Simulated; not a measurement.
# The crystal structure of Ba₂CaMoO₆

Ba₂CaMoO₆ (space group Fm3̄m, No. 225); a = 8.359 Å. This is the relaxed structure, by r²SCAN with rVV10 dispersion.

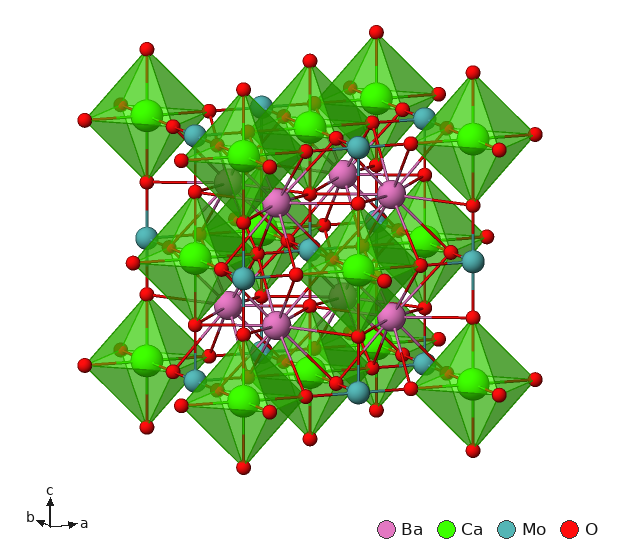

The Ca atoms sit inside the shaded polyhedra. Thin lines mark the conventional cell. Atoms beyond the cell are drawn where they complete the neighbours of those inside.

Each Ba has twelve O neighbours, 2.96 Å away, at the corners of a cuboctahedron. Each Ca has six O neighbours, 2.26 Å away, at the corners of a regular octahedron. Each Mo has six O neighbours, 1.92 Å away, at the corners of a regular octahedron. The BaO₁₂ cuboctahedra share faces and corners with one another. No two CaO₆ octahedra have an atom in common. Each O is bound to four Ba, one Ca and one Mo. The bonds link all atoms into one three-dimensional net.

With 4 formula units in a cell of 584.1 Å³ the density is 5.76 g/cm³.

Cost of the run (cell relaxation, r2SCAN+rVV10, Ba2CaMoO6, 10 atoms, k-mesh 6×6×6, cutoff 500 eV): 31 s of wall time on 8 threads of Arm Neoverse N1, shared host.
